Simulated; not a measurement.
# How the atoms of PtSe₂ vibrate

Sudovikovite (PtSe₂) in the trigonal space group P3̄m1, a = 3.752 Å and c = 6.504 Å. The arrows show how the atoms move in two of the vibrations at the zone centre; half a period later all arrows turn round. Modes computed with PBE by linear response, at the computed lattice constants.

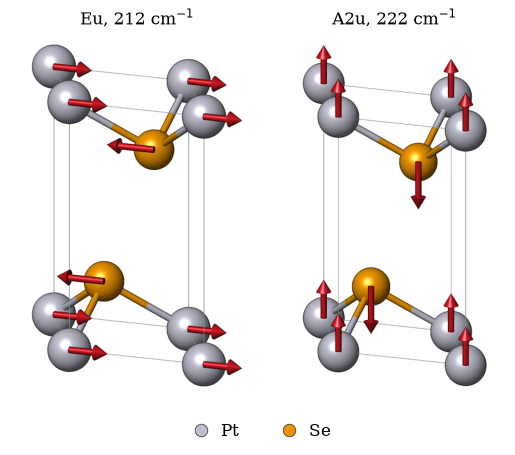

The Eu mode at 212 cm⁻¹ is twofold, so the motion can also point elsewhere; in it Se has 55 % of the kinetic energy. The A2u mode at 222 cm⁻¹: Se has 55 % of the kinetic energy.

Its layers are held together partly by dispersion forces, which PBE leaves out, so spacings and soft modes between them are uncertain.

The run (DFPT phonons, PBE, PtSe2, 3 atoms, k-mesh 9×9×4, cutoff 420 eV) took 61 s on 4 threads of Intel Xeon at 2.50GHz (Skylake/Cascade Lake), shared host.
